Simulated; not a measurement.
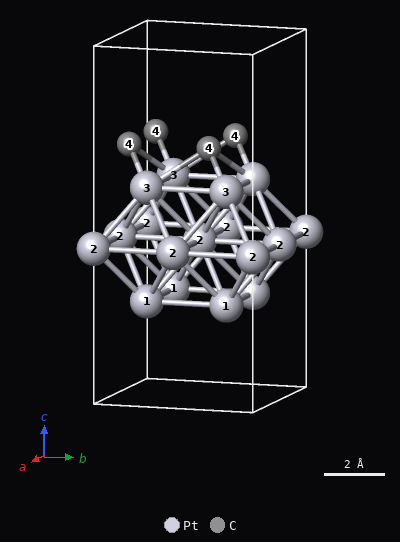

**Figure 1.** The structure as given in the input (ball-and-stick view of the 2 × 2 repeat of the cell, with the vacuum cut short, seen slightly off an axis; atoms are numbered from 1 in the order of the input). An atom can appear more than once, as a periodic image.

# Run report: Pt3C, geometry relaxation (part 1 of 3)

The run: geometry relaxation of Pt3C (slab, 4 atoms in the cell). Method and program: DFT PBE, scalar-relativistic, plane waves, PAW, PAW set soft_1, no spin polarisation.

The structure derives from an entry of the Crystallography Open Database. The input holds or restrains some coordinates. Forces given for the steps count only the free coordinates. Figures and captions count atoms from 1; the log counts them from 0 in places.

What the program printed
```
Engine: dft, aarch64-unknown-linux-gnu
Pseudopotentials: kind: paw
Pseudopotential: Pt, paw, valence charge 18, recommended cutoff 420 eV (normal), [file]
Pseudopotential: C, paw, valence charge 4, recommended cutoff 420 eV (normal), [file]
Functional definition: PBE
  parameter kappa = 0.804
  parameter beta = 0.06672455060314922
  exchange = pbe_x(kappa = kappa, mu = beta*pi^2/3)
  correlation = pbe_c(beta = beta)
Crystal: 4 atoms, lattice volume = 152.492 Å³
Basis set: ecut = 420 eV, 2997 PW (Γ), exchange–correlation on 40×40×270 points (8 copies of the dense FFT grid, shifted against one another)
Bands: 35, of which v1, the nominal top of the filled ones, is band 29 counted from 1 (28 counted from 0)
Symmetry: 2 space group operations
Space group: Cm (ITA 8), of the structure as read, at distance tolerance 5.3e-5 Å
k-points: 25 of 81 (time reversal used)
Non-local potential: Pt, projectors of the file, l = 0: 3, l = 1: 2, l = 2: 2, l = 3: 1
Non-local potential: C, projectors of the file, l = 0: 2, l = 1: 2, l = 2: 1
PAW form: soft (Blöchl's): semilocal exchange-correlation on the pseudo side does not see the compensation charge
PAW one-centre angular grid: Pt, 590 points (default); XC on 64 Gauss nodes
PAW one-centre angular grid: C, 110 points (default); XC on 64 Gauss nodes
Initial density: superposition of atomic densities (neutral atoms: chi_scale 0, normalization atom)
Initial wavefunctions: pseudopotential atomic-orbital guess
Functional: x = pbe(κ = 0.804, μ = 0.2195149727645171), c = pbe(β = 0.06672455060314922)
SCF iter   1: F=—  HF=-37822.560307 eV  |F-HF|=—  |Δ(HF+E_count)|=         —  Δρ=8.46e-2  dr2=2.33e1  ethr=3.10e-3  p=0.000 e·Å  D=1.03e-5 V/Å  ΔV_dip=-0.00 eV  dr2_dipole=6.53e-1  V_vac-E_F(+/−)=4.80/4.80 eV  ⟨swp⟩=8.0  Hψ=4050  notcnv=0
efield: sawtooth ramp at fractional position 0.8194 (placed from the atoms, in the widest stretch of the axis that holds none; the zero of the levels goes with the place), width 0.0400; the density the first Hamiltonian is built on has a dipole p = 0.000 e·Å; the dipole correction subtracts the counter field D = 1.03e-5 V/Å, which shifts the + side's vacuum level by -0.00 eV against the − side's; the planar-averaged density in the ramp window peaks in size at 7.6e-6 e/Å³
preconditioner: auto → LDOS  [metal: Δε(μ)=0.020 eV  Ē_g=6.795 eV  σ=0.100 eV  W_gap=0.11  n_scr=26 (ndim 8)  ℏωp=17.5 eV  f_vac=0.575  D(μ)=4.46/eV (n_scr^D=26)  β→1.0]
SCF iter   2: F=—  HF=-37821.028220 eV  |F-HF|=—  |Δ(HF+E_count)|=    1.53e0  Δρ=5.71e-2  dr2=1.44e1  ethr=3.10e-3  p=-0.062 e·Å  D=-7.31e-2 V/Å  ΔV_dip=1.41 eV  dr2_dipole=4.89e0  V_vac-E_F(+/−)=6.87/5.46 eV  ⟨swp⟩=3.2  Hψ=2422  notcnv=0  defer=19
SCF iter   3: F=—  HF=-37820.015127 eV  |F-HF|=—  |Δ(HF+E_count)|=    1.01e0  Δρ=1.10e-2  dr2=4.57e-1  ethr=3.10e-3  p=-0.007 e·Å  D=-8.35e-3 V/Å  ΔV_dip=0.16 eV  dr2_dipole=1.65e-1  V_vac-E_F(+/−)=5.93/5.77 eV  ⟨swp⟩=2.2  Hψ=1740  notcnv=0  defer=27
SCF iter   4: F=—  HF=-37819.972774 eV  |F-HF|=—  |Δ(HF+E_count)|=   4.24e-2  Δρ=2.80e-3  dr2=3.28e-2  ethr=7.88e-4  p=-0.021 e·Å  D=-2.48e-2 V/Å  ΔV_dip=0.48 eV  dr2_dipole=2.82e-3  V_vac-E_F(+/−)=6.12/5.65 eV  ⟨swp⟩=2.4  Hψ=1485  notcnv=0  defer=24
SCF iter   5: F=—  HF=-37819.970743 eV  |F-HF|=—  |Δ(HF+E_count)|=   2.03e-3  Δρ=1.12e-3  dr2=3.59e-3  ethr=5.65e-5  p=-0.020 e·Å  D=-2.37e-2 V/Å  ΔV_dip=0.46 eV  dr2_dipole=1.22e-4  V_vac-E_F(+/−)=6.17/5.71 eV  ⟨swp⟩=2.4  Hψ=1442  notcnv=0  defer=24
SCF iter   6: F=—  HF=-37819.970308 eV  |F-HF|=—  |Δ(HF+E_count)|=   4.35e-4  Δρ=3.26e-4  dr2=1.46e-4  ethr=6.19e-6  p=-0.021 e·Å  D=-2.51e-2 V/Å  ΔV_dip=0.49 eV  dr2_dipole=9.43e-6  V_vac-E_F(+/−)=6.18/5.69 eV  ⟨swp⟩=2.8  Hψ=1565  notcnv=0  defer=24
SCF iter   7: F=—  HF=-37819.970385 eV  |F-HF|=—  |Δ(HF+E_count)|=   7.74e-5  Δρ=1.36e-4  dr2=4.39e-5  ethr=2.51e-7  p=-0.021 e·Å  D=-2.49e-2 V/Å  ΔV_dip=0.48 eV  dr2_dipole=5.56e-6  V_vac-E_F(+/−)=6.18/5.70 eV  ⟨swp⟩=2.4  Hψ=1577  notcnv=0  defer=24
SCF iter   8: F=—  HF=-37819.970393 eV  |F-HF|=—  |Δ(HF+E_count)|=   8.11e-6  Δρ=5.82e-5  dr2=1.91e-5  ethr=2.69e-8  p=-0.021 e·Å  D=-2.50e-2 V/Å  ΔV_dip=0.48 eV  dr2_dipole=3.56e-6  V_vac-E_F(+/−)=6.19/5.70 eV  ⟨swp⟩=14.0  Hψ=4368  notcnv=0
SCF iter   9: F=-37819.970394 eV  HF=-37819.970396 eV  |F-HF|=2.05e-6  |Δ(HF+E_count)|=   2.61e-6  Δρ=2.87e-5  dr2=2.79e-6  ethr=2.69e-8  p=-0.021 e·Å  D=-2.50e-2 V/Å  ΔV_dip=0.48 eV  dr2_dipole=2.63e-7  V_vac-E_F(+/−)=6.19/5.70 eV  ⟨swp⟩=6.6  Hψ=3248  notcnv=0
SCF 1 converged in 9 iterations: F = -37819.970394 eV  dr2 = 2.79e-6
  greatest PAW one-centre occupation: 1.000 electrons in one spin orbital (limit 2), on the Pt atom at site 2 (counted from 0), in its partial waves of l = 0
relax step   1: F+E_penalty+E_count = -37819.97039394 eV  Δ(F+E_penalty+E_count) = +0.000e0 eV  max|allowed force component| = 1.113e0 eV/Å  Δτ_max = 0.0000 Å  (9 SCF iters, dr2 threshold 1.56e-5 eV, accepted)
Initial density: handed on by an earlier stage of this run
Initial wavefunctions: those handed on with the density
iter 1 solved again at ethr=3.03e-4 eV; its pass at ethr=3.10e-3 eV (dr2=1.76e-1 eV) is discarded
SCF iter   1: F=—  HF=-37820.154425 eV  |F-HF|=—  |Δ(HF+E_count)|=         —  Δρ=1.34e-2  dr2=1.74e-1  ethr=3.03e-4  p=-0.021 e·Å  D=-2.50e-2 V/Å  ΔV_dip=0.48 eV  dr2_dipole=4.65e-3  V_vac-E_F(+/−)=6.18/5.70 eV  ⟨swp⟩=1.9  Hψ=4021  notcnv=0  defer=8
efield: sawtooth ramp at fractional position 0.8194 (handed on by an earlier solve), width 0.0400; the density the first Hamiltonian is built on has a dipole p = -0.021 e·Å; the dipole correction subtracts the counter field D = -2.50e-2 V/Å, which shifts the + side's vacuum level by +0.48 eV against the − side's; the planar-averaged density in the ramp window peaks in size at 8.4e-6 e/Å³
preconditioner: auto → LDOS  [metal: Δε(μ)=0.014 eV  Ē_g=6.887 eV  σ=0.100 eV  W_gap=0.08  n_scr=26 (ndim 8)  ℏωp=17.5 eV  f_vac=0.572  D(μ)=6.09/eV (n_scr^D=52)  β→1.0]
SCF iter   2: F=—  HF=-37820.146243 eV  |F-HF|=—  |Δ(HF+E_count)|=   8.18e-3  Δρ=5.36e-3  dr2=9.79e-2  ethr=3.00e-4  p=-0.021 e·Å  D=-2.44e-2 V/Å  ΔV_dip=0.47 eV  dr2_dipole=1.41e-2  V_vac-E_F(+/−)=6.20/5.73 eV  ⟨swp⟩=2.0  Hψ=1621  notcnv=0  defer=8
SCF iter   3: F=—  HF=-37820.127089 eV  |F-HF|=—  |Δ(HF+E_count)|=   1.92e-2  Δρ=1.51e-3  dr2=1.10e-2  ethr=1.69e-4  p=-0.020 e·Å  D=-2.39e-2 V/Å  ΔV_dip=0.46 eV  dr2_dipole=7.59e-4  V_vac-E_F(+/−)=6.19/5.73 eV  ⟨swp⟩=2.0  Hψ=1530  notcnv=0  defer=9
SCF iter   4: F=—  HF=-37820.126061 eV  |F-HF|=—  |Δ(HF+E_count)|=   1.03e-3  Δρ=9.38e-4  dr2=3.30e-3  ethr=1.90e-5  p=-0.020 e·Å  D=-2.39e-2 V/Å  ΔV_dip=0.46 eV  dr2_dipole=4.62e-4  V_vac-E_F(+/−)=6.19/5.73 eV  ⟨swp⟩=2.2  Hψ=1468  notcnv=0  defer=27
SCF iter   5: F=—  HF=-37820.125905 eV  |F-HF|=—  |Δ(HF+E_count)|=   1.55e-4  Δρ=5.16e-4  dr2=2.04e-3  ethr=5.69e-6  p=-0.020 e·Å  D=-2.37e-2 V/Å  ΔV_dip=0.46 eV  dr2_dipole=3.36e-4  V_vac-E_F(+/−)=6.19/5.73 eV  ⟨swp⟩=2.3  Hψ=1239  notcnv=0  defer=27
SCF iter   6: F=—  HF=-37820.125806 eV  |F-HF|=—  |Δ(HF+E_count)|=   9.94e-5  Δρ=2.25e-4  dr2=3.48e-4  ethr=3.51e-6  p=-0.020 e·Å  D=-2.36e-2 V/Å  ΔV_dip=0.46 eV  dr2_dipole=2.18e-5  V_vac-E_F(+/−)=6.19/5.73 eV  ⟨swp⟩=1.1  Hψ=858  notcnv=0  defer=27
SCF iter   7: F=-37820.125783 eV  HF=-37820.125797 eV  |F-HF|=1.43e-5  |Δ(HF+E_count)|=   8.85e-6  Δρ=9.17e-5  dr2=2.42e-5  ethr=1.34e-7  p=-0.020 e·Å  D=-2.37e-2 V/Å  ΔV_dip=0.46 eV  dr2_dipole=4.35e-7  V_vac-E_F(+/−)=6.19/5.73 eV  ⟨swp⟩=10.8  Hψ=4293  notcnv=0
SCF 2 converged in 7 iterations: F = -37820.125783 eV  dr2 = 2.42e-5
relax step   2: F+E_penalty+E_count = -37820.12578272 eV  Δ(F+E_penalty+E_count) = -1.554e-1 eV  max|allowed force component| = 4.909e-1 eV/Å  Δτ_max = 0.1948 Å  (7 SCF iters, dr2 threshold 7.75e-5 eV, accepted)
SCF iter   1: F=—  HF=-37820.295498 eV  |F-HF|=—  |Δ(HF+E_count)|=         —  Δρ=1.31e-2  dr2=5.64e-1  ethr=2.35e-3  p=-0.020 e·Å  D=-2.37e-2 V/Å  ΔV_dip=0.46 eV  dr2_dipole=1.69e-1  V_vac-E_F(+/−)=6.22/5.76 eV  ⟨swp⟩=4.9  Hψ=2528  notcnv=0  defer=8
efield: sawtooth ramp at fractional position 0.8194 (handed on by an earlier solve), width 0.0400; the density the first Hamiltonian is built on has a dipole p = -0.020 e·Å; the dipole correction subtracts the counter field D = -2.37e-2 V/Å, which shifts the + side's vacuum level by +0.46 eV against the − side's; the planar-averaged density in the ramp window peaks in size at 7.2e-6 e/Å³
preconditioner: auto → LDOS  [metal: Δε(μ)=0.023 eV  Ē_g=6.904 eV  σ=0.100 eV  W_gap=0.13  n_scr=26 (ndim 8)  ℏωp=17.5 eV  f_vac=0.573  D(μ)=8.38/eV (n_scr^D=70)  β→1.0]
SCF iter   2: F=—  HF=-37820.263200 eV  |F-HF|=—  |Δ(HF+E_count)|=   3.23e-2  Δρ=4.60e-3  dr2=1.24e-1  ethr=9.73e-4  p=-0.018 e·Å  D=-2.15e-2 V/Å  ΔV_dip=0.42 eV  dr2_dipole=4.00e-2  V_vac-E_F(+/−)=6.21/5.80 eV  ⟨swp⟩=2.0  Hψ=1615  notcnv=0  defer=26
SCF iter   3: F=—  HF=-37820.254998 eV  |F-HF|=—  |Δ(HF+E_count)|=   8.20e-3  Δρ=2.97e-3  dr2=3.57e-2  ethr=2.14e-4  p=-0.019 e·Å  D=-2.30e-2 V/Å  ΔV_dip=0.45 eV  dr2_dipole=3.20e-3  V_vac-E_F(+/−)=6.21/5.77 eV  ⟨swp⟩=2.0  Hψ=1425  notcnv=0  defer=26
SCF iter   4: F=—  HF=-37820.249087 eV  |F-HF|=—  |Δ(HF+E_count)|=   5.91e-3  Δρ=1.03e-3  dr2=5.91e-3  ethr=6.15e-5  p=-0.019 e·Å  D=-2.24e-2 V/Å  ΔV_dip=0.43 eV  dr2_dipole=1.90e-3  V_vac-E_F(+/−)=6.21/5.77 eV  ⟨swp⟩=2.7  Hψ=1476  notcnv=0  defer=26
SCF iter   5: F=—  HF=-37820.248765 eV  |F-HF|=—  |Δ(HF+E_count)|=   3.22e-4  Δρ=4.70e-4  dr2=1.57e-3  ethr=1.02e-5  p=-0.019 e·Å  D=-2.27e-2 V/Å  ΔV_dip=0.44 eV  dr2_dipole=1.82e-4  V_vac-E_F(+/−)=6.20/5.77 eV  ⟨swp⟩=2.1  Hψ=1273  notcnv=0  defer=26
SCF iter   6: F=—  HF=-37820.248705 eV  |F-HF|=—  |Δ(HF+E_count)|=   6.04e-5  Δρ=2.96e-4  dr2=5.52e-4  ethr=2.72e-6  p=-0.019 e·Å  D=-2.27e-2 V/Å  ΔV_dip=0.44 eV  dr2_dipole=6.72e-6  V_vac-E_F(+/−)=6.20/5.76 eV  ⟨swp⟩=1.1  Hψ=885  notcnv=0  defer=26
SCF iter   7: F=—  HF=-37820.248691 eV  |F-HF|=—  |Δ(HF+E_count)|=   1.37e-5  Δρ=2.00e-4  dr2=1.63e-4  ethr=9.52e-7  p=-0.019 e·Å  D=-2.29e-2 V/Å  ΔV_dip=0.44 eV  dr2_dipole=9.44e-7  V_vac-E_F(+/−)=6.20/5.76 eV  ⟨swp⟩=1.2  Hψ=864  notcnv=0  defer=26
SCF iter   8: F=—  HF=-37820.248686 eV  |F-HF|=—  |Δ(HF+E_count)|=   4.86e-6  Δρ=6.78e-5  dr2=1.68e-5  ethr=2.81e-7  p=-0.019 e·Å  D=-2.29e-2 V/Å  ΔV_dip=0.44 eV  dr2_dipole=3.92e-7  V_vac-E_F(+/−)=6.20/5.76 eV  ⟨swp⟩=1.6  Hψ=922  notcnv=0  defer=26
SCF iter   9: F=-37820.248687 eV  HF=-37820.248687 eV  |F-HF|=2.10e-7  |Δ(HF+E_count)|=   4.55e-7  Δρ=1.60e-5  dr2=4.91e-7  ethr=2.60e-8  p=-0.019 e·Å  D=-2.29e-2 V/Å  ΔV_dip=0.44 eV  dr2_dipole=4.86e-9  V_vac-E_F(+/−)=6.20/5.76 eV  ⟨swp⟩=11.6  Hψ=3950  notcnv=0
SCF 3 converged in 9 iterations: F = -37820.248687 eV  dr2 = 4.91e-7
relax step   3: F+E_penalty+E_count = -37820.24868689 eV  Δ(F+E_penalty+E_count) = -1.229e-1 eV  max|allowed force component| = 4.417e-1 eV/Å  Δτ_max = 0.1959 Å  (9 SCF iters, dr2 threshold 1.51e-5 eV, accepted)
iter 1 solved again at ethr=4.56e-4 eV; its pass at ethr=3.10e-3 eV (dr2=2.64e-1 eV) is discarded
SCF iter   1: F=—  HF=-37820.445775 eV  |F-HF|=—  |Δ(HF+E_count)|=         —  Δρ=1.46e-2  dr2=2.63e-1  ethr=4.56e-4  p=-0.019 e·Å  D=-2.30e-2 V/Å  ΔV_dip=0.44 eV  dr2_dipole=2.13e-2  V_vac-E_F(+/−)=6.19/5.74 eV  ⟨swp⟩=1.8  Hψ=3951  notcnv=0  defer=9
efield: sawtooth ramp at fractional position 0.8194 (handed on by an earlier solve), width 0.0400; the density the first Hamiltonian is built on has a dipole p = -0.019 e·Å; the dipole correction subtracts the counter field D = -2.30e-2 V/Å, which shifts the + side's vacuum level by +0.44 eV against the − side's; the planar-averaged density in the ramp window peaks in size at 1.1e-5 e/Å³
preconditioner: auto → LDOS  [metal: Δε(μ)=0.023 eV  Ē_g=6.987 eV  σ=0.100 eV  W_gap=0.13  n_scr=26 (ndim 8)  ℏωp=17.5 eV  f_vac=0.574  D(μ)=6.44/eV (n_scr^D=52)  β→1.0]
SCF iter   2: F=—  HF=-37820.420406 eV  |F-HF|=—  |Δ(HF+E_count)|=   2.54e-2  Δρ=7.02e-3  dr2=8.71e-2  ethr=4.53e-4  p=-0.012 e·Å  D=-1.46e-2 V/Å  ΔV_dip=0.28 eV  dr2_dipole=4.49e-3  V_vac-E_F(+/−)=5.99/5.71 eV  ⟨swp⟩=2.2  Hψ=1629  notcnv=0  defer=9
SCF iter   3: F=—  HF=-37820.396766 eV  |F-HF|=—  |Δ(HF+E_count)|=   2.36e-2  Δρ=1.60e-3  dr2=7.83e-3  ethr=1.50e-4  p=-0.013 e·Å  D=-1.49e-2 V/Å  ΔV_dip=0.29 eV  dr2_dipole=7.48e-4  V_vac-E_F(+/−)=6.01/5.72 eV  ⟨swp⟩=2.0  Hψ=1650  notcnv=0  defer=10
SCF iter   4: F=—  HF=-37820.395469 eV  |F-HF|=—  |Δ(HF+E_count)|=   1.30e-3  Δρ=4.53e-4  dr2=5.66e-4  ethr=1.35e-5  p=-0.011 e·Å  D=-1.34e-2 V/Å  ΔV_dip=0.26 eV  dr2_dipole=8.66e-6  V_vac-E_F(+/−)=5.98/5.72 eV  ⟨swp⟩=3.2  Hψ=1790  notcnv=0  defer=25
SCF iter   5: F=—  HF=-37820.395397 eV  |F-HF|=—  |Δ(HF+E_count)|=   7.24e-5  Δρ=1.86e-4  dr2=1.63e-4  ethr=9.75e-7  p=-0.011 e·Å  D=-1.29e-2 V/Å  ΔV_dip=0.25 eV  dr2_dipole=2.83e-6  V_vac-E_F(+/−)=5.97/5.72 eV  ⟨swp⟩=2.2  Hψ=1345  notcnv=0  defer=25
SCF iter   6: F=—  HF=-37820.395398 eV  |F-HF|=—  |Δ(HF+E_count)|=   7.57e-7  Δρ=1.30e-4  dr2=1.03e-4  ethr=2.81e-7  p=-0.011 e·Å  D=-1.25e-2 V/Å  ΔV_dip=0.24 eV  dr2_dipole=1.09e-5  V_vac-E_F(+/−)=5.96/5.72 eV  ⟨swp⟩=1.4  Hψ=942  notcnv=0  defer=25
SCF iter   7: F=-37820.395370 eV  HF=-37820.395398 eV  |F-HF|=2.80e-5  |Δ(HF+E_count)|=   6.35e-7  Δρ=8.69e-5  dr2=3.20e-5  ethr=6.54e-8  p=-0.010 e·Å  D=-1.23e-2 V/Å  ΔV_dip=0.24 eV  dr2_dipole=1.22e-6  V_vac-E_F(+/−)=5.96/5.72 eV  ⟨swp⟩=10.1  Hψ=3961  notcnv=0
SCF 4 converged in 7 iterations: F = -37820.395370 eV  dr2 = 3.20e-5
relax step   4: F+E_penalty+E_count = -37820.39537018 eV  Δ(F+E_penalty+E_count) = -1.467e-1 eV  max|allowed force component| = 4.352e-1 eV/Å  Δτ_max = 0.1946 Å  (7 SCF iters, dr2 threshold 3.79e-5 eV, accepted)
iter 1 solved again at ethr=1.57e-3 eV; its pass at ethr=3.10e-3 eV (dr2=9.13e-1 eV) is discarded
SCF iter   1: F=—  HF=-37820.573102 eV  |F-HF|=—  |Δ(HF+E_count)|=         —  Δρ=1.62e-2  dr2=8.99e-1  ethr=1.57e-3  p=-0.010 e·Å  D=-1.23e-2 V/Å  ΔV_dip=0.24 eV  dr2_dipole=2.99e-1  V_vac-E_F(+/−)=5.93/5.69 eV  ⟨swp⟩=1.4  Hψ=3711  notcnv=0  defer=5
efield: sawtooth ramp at fractional position 0.8194 (handed on by an earlier solve), width 0.0400; the density the first Hamiltonian is built on has a dipole p = -0.010 e·Å; the dipole correction subtracts the counter field D = -1.23e-2 V/Å, which shifts the + side's vacuum level by +0.24 eV against the − side's; the planar-averaged density in the ramp window peaks in size at 9.8e-6 e/Å³
preconditioner: auto → LDOS  [metal: Δε(μ)=0.001 eV  Ē_g=7.088 eV  σ=0.100 eV  W_gap=0.01  n_scr=26 (ndim 8)  ℏωp=17.5 eV  f_vac=0.576  D(μ)=6.04/eV (n_scr^D=52)  β→1.0]
SCF iter   2: F=—  HF=-37820.538747 eV  |F-HF|=—  |Δ(HF+E_count)|=   3.44e-2  Δρ=6.86e-3  dr2=1.62e-1  ethr=1.55e-3  p=0.010 e·Å  D=1.21e-2 V/Å  ΔV_dip=-0.23 eV  dr2_dipole=3.94e-2  V_vac-E_F(+/−)=5.49/5.72 eV  ⟨swp⟩=2.0  Hψ=1441  notcnv=0  defer=5
SCF iter   3: F=—  HF=-37820.518066 eV  |F-HF|=—  |Δ(HF+E_count)|=   2.07e-2  Δρ=1.91e-3  dr2=1.37e-2  ethr=2.79e-4  p=0.003 e·Å  D=2.99e-3 V/Å  ΔV_dip=-0.06 eV  dr2_dipole=2.96e-3  V_vac-E_F(+/−)=5.65/5.71 eV  ⟨swp⟩=2.0  Hψ=1447  notcnv=0  defer=14
SCF iter   4: F=—  HF=-37820.516250 eV  |F-HF|=—  |Δ(HF+E_count)|=   1.82e-3  Δρ=3.13e-4  dr2=5.09e-4  ethr=2.35e-5  p=0.004 e·Å  D=4.41e-3 V/Å  ΔV_dip=-0.09 eV  dr2_dipole=1.25e-4  V_vac-E_F(+/−)=5.62/5.71 eV  ⟨swp⟩=2.1  Hψ=1301  notcnv=0  defer=24
SCF iter   5: F=—  HF=-37820.516224 eV  |F-HF|=—  |Δ(HF+E_count)|=   2.60e-5  Δρ=1.03e-4  dr2=1.65e-5  ethr=1.72e-7  p=0.004 e·Å  D=4.66e-3 V/Å  ΔV_dip=-0.09 eV  dr2_dipole=2.96e-7  V_vac-E_F(+/−)=5.62/5.71 eV  ⟨swp⟩=10.6  Hψ=4901  notcnv=0
SCF iter   6: F=-37820.516232 eV  HF=-37820.516232 eV  |F-HF|=7.14e-7  |Δ(HF+E_count)|=   8.39e-6  Δρ=4.43e-5  dr2=4.85e-6  ethr=2.85e-8  p=0.004 e·Å  D=4.73e-3 V/Å  ΔV_dip=-0.09 eV  dr2_dipole=4.87e-7  V_vac-E_F(+/−)=5.62/5.71 eV  ⟨swp⟩=7.0  Hψ=3318  notcnv=0
SCF 5 converged in 6 iterations: F = -37820.516232 eV  dr2 = 4.85e-6
relax step   5: F+E_penalty+E_count = -37820.51623178 eV  Δ(F+E_penalty+E_count) = -1.209e-1 eV  max|allowed force component| = 4.076e-1 eV/Å  Δτ_max = 0.1970 Å  (6 SCF iters, dr2 threshold 1.00e-4 eV, accepted)
iter 1 solved again at ethr=4.45e-4 eV; its pass at ethr=3.10e-3 eV (dr2=2.58e-1 eV) is discarded
```

Time and hardware: the PBE relaxation behind this (4 atoms in its input) took 1.9 min of wall time on one thread of Arm Neoverse V1, with a peak memory of 0.42 GiB. The command was `dft run input.yaml --threads 1 --pin off --max-ram 3072MiB --backend cpu --events-out ev --progress --plain --runs-dir out`. The host was shared with other jobs. The program was a development build.
